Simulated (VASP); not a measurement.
# InNi2SbO6 with PBEsol + U: from relaxation to properties, part 2 of 12

Aim: relax InNi2SbO6, then compute properties on the relaxed cell. The start is a computed cell from the Materials Project.

VASP 6.6.1; PBEsol, DFT+U (Ni d 5 eV), spin-polarised from an antiferromagnetic start; plane waves and PAW (In_d, Ni, Sb, O).

So far: The starting structure; Full relaxation (PBEsol + U).

### 2. Full relaxation (PBEsol + U) (continued)

OUTCAR, selected parts (step 2):

```text
ion  position               nearest neighbor table
   1  0.206  0.206  0.206-   9 2.13   8 2.13  10 2.13   7 2.29   6 2.29   5 2.29   2 2.95   3 3.12
                             3 3.12   3 3.12   2 3.54   2 3.54   2 3.54   4 3.78   4 3.78   4 3.78
   2  0.998  0.998  0.998-  10 2.05   8 2.05   9 2.05   7 2.15   6 2.15   5 2.15   1 2.95   4 3.08
                             4 3.08   4 3.08   1 3.54   1 3.54   1 3.54
   3  0.493  0.493  0.493-   5 2.08   7 2.08   6 2.08   8 2.16  10 2.16   9 2.16   4 2.89   1 3.12
                             1 3.12   1 3.12
   4  0.696  0.696  0.696-   6 2.00   7 2.00   5 2.00   8 2.06  10 2.06   9 2.06   3 2.89   2 3.08
                             2 3.08   2 3.08   1 3.78   1 3.78   1 3.78
   5  0.786  0.084  0.413-   4 2.00   3 2.08   2 2.15   1 2.29
   6  0.084  0.413  0.786-   4 2.00   3 2.08   2 2.15   1 2.29
   7  0.413  0.786  0.084-   4 2.00   3 2.08   2 2.15   1 2.29
   8  0.302  0.883  0.615-   2 2.05   4 2.06   1 2.13   3 2.16
   9  0.883  0.615  0.302-   2 2.05   4 2.06   1 2.13   3 2.16
  10  0.615  0.302  0.883-   2 2.05   4 2.06   1 2.13   3 2.16

  LATTYP: Found a trigonal (rhomboedric) cell.
 ALAT       =     5.6432147437
 COS(alpha) =     0.5612452927

 Subroutine GETGRP returns: Found  3 space group operations
 (whereof  3 operations were pure point group operations)

The static configuration has the point symmetry C_3 .

 Found     40 irreducible k-points:

   k-points           NKPTS =     40   k-points in BZ     NKDIM =     40   number of bands    NBANDS=     52

   dimension x,y,z NGX =    42 NGY =   42 NGZ =   42
   dimension x,y,z NGXF=    84 NGYF=   84 NGZF=   84

   ENCUT  =  520.0 eV  38.22 Ry    6.18 a.u.  10.49 10.49 10.49*2*pi/ulx,y,z

   NELECT =      74.0000    total number of electrons

 k-points in reciprocal lattice and weights: Automatic mesh
   0.00000000  0.00000000  0.00000000       0.005
   0.16666667  0.00000000 -0.00000000       0.028
   0.33333333  0.00000000 -0.00000000       0.028
   0.50000000  0.00000000 -0.00000000       0.014
   0.16666667  0.16666667 -0.00000000       0.028
   0.33333333  0.16666667 -0.00000000       0.028
  -0.33333333 -0.00000000 -0.16666667       0.028
   0.50000000  0.16666667 -0.00000000       0.028
   0.50000000  0.00000000 -0.16666667       0.028
[...]
-0.33333333  0.50000000  0.33333333       0.028
   0.50000000  0.50000000  0.50000000       0.005

atom =   2  type =  2  l = 2

 onsite density matrix

spin component  1

  0.9989 -0.0270  0.0000 -0.0071  0.0000
 -0.0270  1.0130 -0.0000 -0.0000 -0.0071
  0.0000 -0.0000  0.9765  0.0000  0.0000
 -0.0071 -0.0000  0.0000  1.0130  0.0270
  0.0000 -0.0071  0.0000  0.0270  0.9989

spin component  2

  0.6976  0.3665  0.0000  0.0857  0.0000
  0.3665  0.4651  0.0000 -0.0000  0.0857
  0.0000  0.0000  0.9741 -0.0000  0.0000
  0.0857 -0.0000 -0.0000  0.4651 -0.3665
  0.0000  0.0857  0.0000 -0.3665  0.6976

 occupancies and eigenvectors

  o =  0.1875  v =  0.0000  0.0000  0.0000  0.0000  0.0000 -0.1352  0.0001 -0.0000  0.8047  0.5780      0.0000  0.0000  0.0000  0.0000  0.0000  0.0000  0.0000  0.0000  0.0000  0.0000
  o =  0.1875  v =  0.0000  0.0000  0.0000  0.0000  0.0000 -0.5780  0.8047  0.0000 -0.0001 -0.1352      0.0000  0.0000  0.0000  0.0000  0.0000  0.0000  0.0000  0.0000  0.0000  0.0000
  o =  0.9741  v =  0.0000  0.0000  0.0000  0.0000  0.0000 -0.0000 -0.0000  1.0000  0.0000 -0.0000      0.0000  0.0000  0.0000  0.0000  0.0000  0.0000  0.0000  0.0000  0.0000  0.0000
  o =  0.9753  v =  0.0000  0.0000  0.0000  0.0000  0.0000  0.1832  0.0000 -0.0000  0.5937 -0.7836      0.0000  0.0000  0.0000  0.0000  0.0000  0.0000  0.0000  0.0000  0.0000  0.0000
  o =  0.9753  v =  0.0000  0.0000  0.0000  0.0000  0.0000  0.7836  0.5937  0.0000 -0.0000  0.1832      0.0000  0.0000  0.0000  0.0000  0.0000  0.0000  0.0000  0.0000  0.0000  0.0000
  o =  0.9765  v = -0.0000 -0.0000  1.0000  0.0000 -0.0000  0.0000  0.0000  0.0000  0.0000  0.0000      0.0000  0.0000  0.0000  0.0000  0.0000  0.0000  0.0000  0.0000  0.0000  0.0000
  o =  0.9771  v = -0.2004 -0.0000  0.0000 -0.6147  0.7629  0.0000  0.0000  0.0000  0.0000  0.0000      0.0000  0.0000  0.0000  0.0000  0.0000  0.0000  0.0000  0.0000  0.0000  0.0000
  o =  0.9771  v =  0.7629  0.6147  0.0000 -0.0000  0.2004  0.0000  0.0000  0.0000  0.0000  0.0000      0.0000  0.0000  0.0000  0.0000  0.0000  0.0000  0.0000  0.0000  0.0000  0.0000
  o =  1.0348  v =  0.1562  0.0000 -0.0000 -0.7888 -0.5945  0.0000  0.0000  0.0000  0.0000  0.0000      0.0000  0.0000  0.0000  0.0000  0.0000  0.0000  0.0000  0.0000  0.0000  0.0000
  o =  1.0348  v = -0.5945  0.7888 -0.0000  0.0000 -0.1562  0.0000  0.0000  0.0000  0.0000  0.0000      0.0000  0.0000  0.0000  0.0000  0.0000  0.0000  0.0000  0.0000  0.0000  0.0000

atom =   3  type =  2  l = 2

 onsite density matrix

spin component  1

  0.7100 -0.3715  0.0000  0.0433  0.0000
 -0.3715  0.4431  0.0000 -0.0000  0.0433
  0.0000  0.0000  0.9772  0.0000  0.0000
  0.0433 -0.0000  0.0000  0.4431  0.3715
  0.0000  0.0433  0.0000  0.3715  0.7100

spin component  2

  0.9934  0.0246  0.0000 -0.0039 -0.0000
  0.0246  1.0117 -0.0000 -0.0000 -0.0039
  0.0000 -0.0000  0.9793 -0.0000  0.0000
 -0.0039 -0.0000 -0.0000  1.0117 -0.0246
 -0.0000 -0.0039  0.0000 -0.0246  0.9934

 occupancies and eigenvectors

  o =  0.1794  v =  0.0666 -0.0000 -0.0000 -0.8173  0.5723  0.0000  0.0000  0.0000  0.0000  0.0000      0.0000  0.0000  0.0000  0.0000  0.0000  0.0000  0.0000  0.0000  0.0000  0.0000
  o =  0.1794  v = -0.5723 -0.8173 -0.0000  0.0000  0.0666  0.0000  0.0000  0.0000  0.0000  0.0000      0.0000  0.0000  0.0000  0.0000  0.0000  0.0000  0.0000  0.0000  0.0000  0.0000
  o =  0.9737  v = -0.0945 -0.0000  0.0000 -0.5762 -0.8118  0.0000  0.0000  0.0000  0.0000  0.0000      0.0000  0.0000  0.0000  0.0000  0.0000  0.0000  0.0000  0.0000  0.0000  0.0000
  o =  0.9737  v =  0.8118 -0.5762  0.0000  0.0000 -0.0945  0.0000  0.0000  0.0000  0.0000  0.0000      0.0000  0.0000  0.0000  0.0000  0.0000  0.0000  0.0000  0.0000  0.0000  0.0000
  o =  0.9760  v =  0.0000  0.0000  0.0000  0.0000  0.0000 -0.1271  0.0000  0.0000 -0.5726 -0.8099      0.0000  0.0000  0.0000  0.0000  0.0000  0.0000  0.0000  0.0000  0.0000  0.0000
  o =  0.9760  v =  0.0000  0.0000  0.0000  0.0000  0.0000 -0.8099  0.5726 -0.0000  0.0000  0.1271      0.0000  0.0000  0.0000  0.0000  0.0000  0.0000  0.0000  0.0000  0.0000  0.0000
  o =  0.9772  v =  0.0000  0.0000  1.0000  0.0000  0.0000  0.0000  0.0000  0.0000  0.0000  0.0000      0.0000  0.0000  0.0000  0.0000  0.0000  0.0000  0.0000  0.0000  0.0000  0.0000
  o =  0.9793  v =  0.0000  0.0000  0.0000  0.0000  0.0000 -0.0000 -0.0000 -1.0000 -0.0000 -0.0000      0.0000  0.0000  0.0000  0.0000  0.0000  0.0000  0.0000  0.0000  0.0000  0.0000
  o =  1.0291  v =  0.0000  0.0000  0.0000  0.0000  0.0000  0.0888 -0.0000  0.0000 -0.8198  0.5657      0.0000  0.0000  0.0000  0.0000  0.0000  0.0000  0.0000  0.0000  0.0000  0.0000
  o =  1.0291  v =  0.0000  0.0000  0.0000  0.0000  0.0000 -0.5657 -0.8198  0.0000  0.0000  0.0888      0.0000  0.0000  0.0000  0.0000  0.0000  0.0000  0.0000  0.0000  0.0000  0.0000

 average (electrostatic) potential at core
       1 -93.0572       2 -84.0506       3 -84.2508       4 -86.3573       5 -68.1491
       6 -68.1491       7 -68.1491       8 -68.0727       9 -68.0727      10 -68.0727

 E-fermi :   6.1911

 spin component 1
 k-point     1 :       0.0000    0.0000    0.0000
  band No.  band energies     occupation
    ...
     33       5.0746      1.00000
     34       5.0746      1.00000
     35       5.1379      1.00000
     36       5.7888      1.00000
     37       5.7888      1.00000
     38       7.4647      0.00000
     39       9.7996      0.00000
     40       9.7996      0.00000
     41      11.0373      0.00000
     42      13.4048      0.00000
    ...

 k-point     2 :       0.1667    0.0000   -0.0000
  band No.  band energies     occupation
    ...
     33       4.7636      1.00000
     34       4.9522      1.00000
     35       5.1130      1.00000
     36       5.7003      1.00000
     37       5.8157      1.00000
     38       8.0672      0.00000
     39       9.7409      0.00000
     40       9.7910      0.00000
     41      11.1973      0.00000
     42      13.1087      0.00000
    ...

 k-point     3 :       0.3333    0.0000   -0.0000
  band No.  band energies     occupation
    ...
     33       4.6884      1.00000
     34       4.8125      1.00000
     35       4.9579      1.00000
     36       5.6178      1.00000
     37       5.8693      1.00000
     38       8.9339      0.00000
     39       9.6867      0.00000
     40       9.8566      0.00000
     41      11.0586      0.00000
     42      12.9376      0.00000
    ...

 k-point     4 :       0.5000    0.0000   -0.0000
  band No.  band energies     occupation
    ...
     33       4.5724      1.00000
     34       4.8523      1.00000
     35       4.9223      1.00000
     36       5.5856      1.00000
     37       5.8857      1.00000
     38       9.2631      0.00000
     39       9.6428      0.00000
     40      10.0391      0.00000
     41      10.7542      0.00000
     42      13.1669      0.00000
    ...

 k-point     5 :       0.1667    0.1667   -0.0000
  band No.  band energies     occupation
    ...
     33       4.7456      1.00000
     34       4.9843      1.00000
     35       5.1548      1.00000
     36       5.6760      1.00000
     37       5.7548      1.00000
     38       8.2068      0.00000
     39       9.6910      0.00000
     40       9.8273      0.00000
     41      11.2179      0.00000
     42      13.1037      0.00000
    ...

 k-point     6 :       0.3333    0.1667   -0.0000
  band No.  band energies     occupation
    ...
     33       4.7374      1.00000
     34       4.8804      1.00000
     35       5.0887      1.00000
     36       5.6078      1.00000
     37       5.8097      1.00000
     38       8.8064      0.00000
     39       9.7158      0.00000
     40       9.8631      0.00000
     41      11.1944      0.00000
     42      12.9933      0.00000
    ...

  Total        0.0016797      0.0016797     -0.0266342     -0.0003142      0.0000000      0.0000000
  in kB        0.0246774      0.0246774     -0.3912866     -0.0046161      0.0000000      0.0000000
  external PRESSURE =      -0.1139773 kB  Pullay stress =       0.0000000 kB

  energy-cutoff  :      520.00
  volume of cell :      109.06
      direct lattice vectors                 reciprocal lattice vectors
     2.599106035  1.500641978  4.660252569     0.192370798  0.111068841  0.071526882
    -2.599147092  1.500570865  4.660252569    -0.192373837  0.111063577  0.071526882
     0.000041057 -3.001212842  4.660252569     0.000003039 -0.222132418  0.071526882

 POSITION                                       TOTAL-FORCE (eV/Angst)
 -----------------------------------------------------------------------------------
      0.00000      0.00000      2.88706         0.000000     -0.000000      0.005254
      0.00000      0.00000     13.97513         0.000000     -0.000000      0.001515
      0.00000      0.00000      6.91345        -0.000000     -0.000000     -0.004807
      0.00000      0.00000      9.74014        -0.000000     -0.000000      0.000166
      1.79734      0.08721      5.97444         0.006157      0.002175     -0.000833
     -0.82314     -1.60014      5.97444        -0.001195     -0.006420     -0.000833
     -0.97419      1.51293      5.97444        -0.004962      0.004245     -0.000833
     -1.51370     -0.10088      8.37503        -0.000053     -0.004510      0.000123
      0.66949      1.36134      8.37503        -0.003879      0.002301      0.000123
      0.84422     -1.26046      8.37503         0.003932      0.002209      0.000123
 -----------------------------------------------------------------------------------
    total drift:                               -0.000000     -0.000000     -0.002489

  FREE ENERGIE OF THE ION-ELECTRON SYSTEM (eV)
  ---------------------------------------------------
  free  energy   TOTEN  =       -60.4561207176 eV

  energy  without entropy=      -60.4561207176  energy(sigma->0) =      -60.45612072

 reached required accuracy - stopping structural energy minimisation

 total charge
# of ion       s       p       d       tot
------------------------------------------
    1        0.641   0.655  10.073  11.369
    2        0.364   0.477   8.270   9.112
    3        0.351   0.449   8.245   9.045
    4        0.955   1.049   0.271   2.275
    5        1.559   3.445   0.000   5.005
    6        1.559   3.445   0.000   5.005
    7        1.559   3.445   0.000   5.005
    8        1.559   3.461   0.000   5.020
    9        1.559   3.461   0.000   5.020
   10        1.559   3.461   0.000   5.020
--------------------------------------------------
tot         11.666  23.349  26.859  61.875

 magnetization (x)
# of ion       s       p       d       tot
------------------------------------------
    1        0.002   0.001   0.001   0.003
    2        0.002   0.000   1.699   1.701
    3       -0.002  -0.000  -1.705  -1.707
    4       -0.002  -0.000  -0.001  -0.003
    5       -0.001   0.006   0.000   0.005
    6       -0.001   0.006   0.000   0.005
    7       -0.001   0.006   0.000   0.005
    8        0.001  -0.005   0.000  -0.004
    9        0.001  -0.005   0.000  -0.004
   10        0.001  -0.005   0.000  -0.004
--------------------------------------------------
tot          0.000   0.005  -0.005  -0.001

[... 6 further parts left out ...]
```

CONTCAR:

```
InNi2SbO6
   1.00000000000000
     2.5991060350274711    1.5006419776329674    4.6602525690837835
    -2.5991470921185642    1.5005708646651827    4.6602525690837835
     0.0000410570910936   -3.0012128422981497    4.6602525690837835
  In              Ni              Sb              O
     1     2     1     6
Direct
     0.2065022234837193    0.2065022234837193    0.2065022234837193
     0.9995977795361466    0.9995977795361466    0.9995977795361466
     0.4944975018749747    0.4944975018749746    0.4944975018749746
     0.6966819361830197    0.6966819361830197    0.6966819361830197
     0.7827743529015202    0.0912585938550841    0.4079672835319220
     0.0912585938550843    0.4079672835319217    0.7827743529015202
     0.4079672835319217    0.7827743529015204    0.0912585938550840
     0.2966428012907827    0.8790321600077929    0.6214436973350476
     0.8790321600077929    0.6214436973350478    0.2966428012907826
     0.6214436973350476    0.2966428012907825    0.8790321600077931
```

The magnetic state follows from one typed start and may not be the lowest. The gap is read on the k-mesh alone, so it is an upper bound where the band edges lie off the mesh. The PAW data sets were made with PBE, which is usual practice but a small mismatch for other functionals. The run keeps the 3 symmetry operations of its start, so it cannot find a distortion of lower symmetry.

The steps of the relaxation:

```tsv
step	energy less that of the first step (eV)	largest force (eV/Å)	pressure (GPa)	volume (Å³)
1	0.0000	0.1808	-7.85	114.87
2	-0.0455	0.5746	7.88	105.77
3	-0.1356	0.3384	0.20	109.71
4	-0.1556	0.1721	0.11	109.31
5	-0.1571	0.1921	0.13	109.17
6	-0.1638	0.1029	-0.11	109.18
7	-0.1644	0.1717	-0.17	109.18
8	-0.1658	0.1051	0.10	109.00
9	-0.1659	0.0523	0.03	109.04
10	-0.1662	0.0137	0.01	109.05
11	-0.1662	0.0119	0.00	109.05
12	-0.1662	0.0066	-0.01	109.06
```

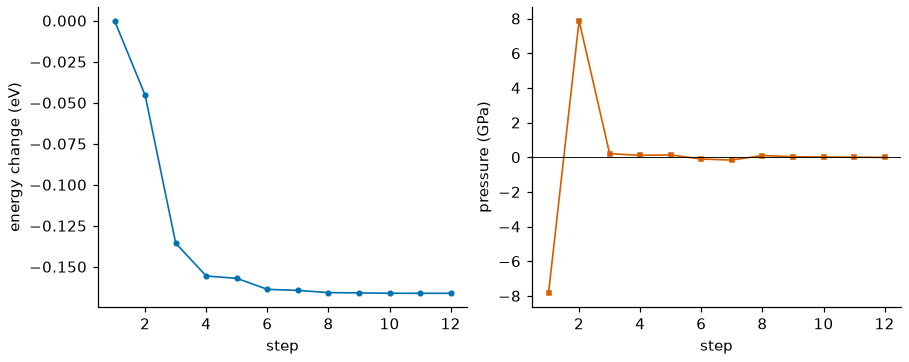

Energy and pressure along the relaxation.

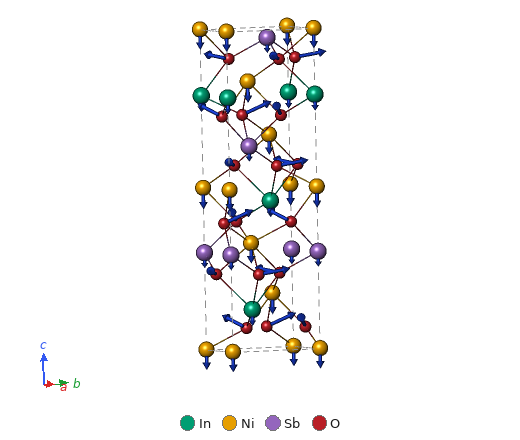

Displacements in the relaxation, exaggerated, measured against the changing cell; the longest in the cell stands for 0.04 Å. Bonds to atoms that aren't drawn are left out. Some periodic images of atoms are drawn too.

```tsv
conventional cell, symmetrised	before	after	change
a (Å)	5.286	5.198	-1.7 %
b (Å)	5.286	5.198	-1.7 %
c (Å)	14.240	13.981	-1.8 %
volume (Å³/atom)	11.49	10.91	-5.1 %
```

The atoms that moved most (Å, as changes of fractional coordinates times the final cell):

```tsv
atom	dx	dy	dz	length
O10	0.031	0.013	-0.014	0.036
O9	-0.027	0.020	-0.014	0.036
O8	-0.004	-0.033	-0.014	0.036
O6	0.032	0.015	-0.006	0.036
O5	-0.029	0.020	-0.006	0.036
O7	-0.003	-0.035	-0.006	0.036
Ni3	0.000	0.000	0.018	0.018
Ni2	0.000	0.000	0.017	0.017
```

Final coordinates:

```
In Ni Sb O
1.0
     2.59911    1.50064    4.66025
    -2.59915    1.50057    4.66025
     0.00004   -3.00121    4.66025
In Ni Sb O
1 2 1 6
Cartesian
  0.0000 0.0000 2.8871
  0.0000 0.0000 13.9751
  0.0000 0.0000 6.9134
  0.0000 0.0000 9.7401
  1.7973 0.0872 5.9744
  -0.8231 -1.6001 5.9744
  -0.9742 1.5129 5.9744
  -1.5137 -0.1009 8.3750
  0.6695 1.3613 8.3750
  0.8442 -1.2605 8.3750
```

This step gave:

```
electrons                       : 74
bands                           : 52
irreducible k-points            : 40
symmetry operations             : 3
free energy (TOTEN)             : -60.4561 eV
Fermi energy                    : 6.191 eV
pressure                        : -0.01140 GPa
metallic                        : no
valence top at k                : -0.3333, 0.1667, 0
conduction bottom at k          : 0, 0, 0
least direct gap at k           : 0, 0, 0
SCF cycles over all ionic steps : 111
gap on the k-mesh               : 1.578 eV
least direct gap on the k-mesh  : 1.676 eV
```

Spin moment in the PAW sphere by atom:

```tsv
atom	spin moment in the PAW sphere (μB)
In1	0.00
Ni2	1.70
Ni3	-1.71
Sb4	0.00
O5	0.01
O6	0.01
O7	0.01
O8	0.00
O9	0.00
O10	0.00
```

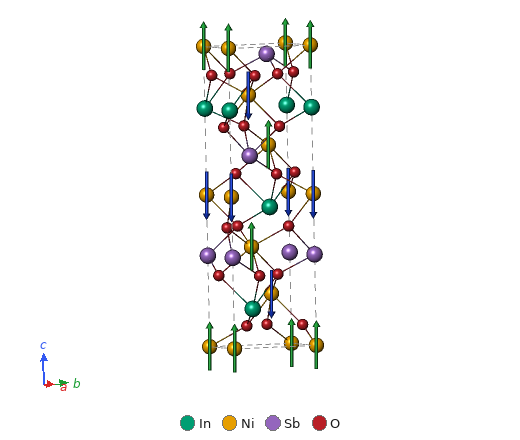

Spin moment in the PAW sphere as arrows, the longest 1.71 μB. Up and down stand for the sign. Arrows give size and sign along the axis of quantisation, drawn up and down the page. The two directions have two colours. Bonds to atoms that aren't drawn are left out. Some periodic images of atoms are drawn too.

It ends with a largest force of 0.007 eV/Å and a pressure of -0.01 GPa.

Wall times in the study that this comes from, which may hold more runs than are used here (VASP, PBEsol+U, spin-polarised, InNi2SbO6, 10 atoms), all on 8 MPI ranks of Intel Xeon 6975P-C (Granite Rapids), shared host:

| run | k-mesh | cutoff | runs | wall time |
| --- | --- | --- | --- | --- |
| cell relaxation | 6×6×6 | 520 eV | 2 | 63 s to 5.8 min each |
| SCF | 6×6×6 | 520 eV | 8 | 49 to 68 s each |
| SCF and bands | 6×6×6 | 520 eV | 1 | 2.5 min |
| SCF and DOS | 9×9×9 | 520 eV | 1 | 3.6 min |
| finite displacements | 6×6×6 | 520 eV | 1 | 47 min |
| SCF and optical response | 9×9×9 | 520 eV | 1 | 6.4 min |
| SCF | 6×6×6 | 450 eV | 1 | 48 s |

(Continued in part 3 of 12.)

[Lines on the potential files, build, host, timing and source positions are cut from VASP's logs without a mark.]

[Logs are printed without paths, hosts, clocks, repeated set-up lines and the standing remarks that a program may print on its own settings, such as how far it seeks lower states.]

[Hosts, paths, dates, database ids (printed as entryN), source tags and the programs' standing remarks are cut or masked in the printed files.]

[A measured line is paired with the nearest computed mode of its activity, which favours agreement.]

[In band tables of VASP the shares of atoms and orbitals are scaled to a sum of 1 inside the atoms' spheres.]
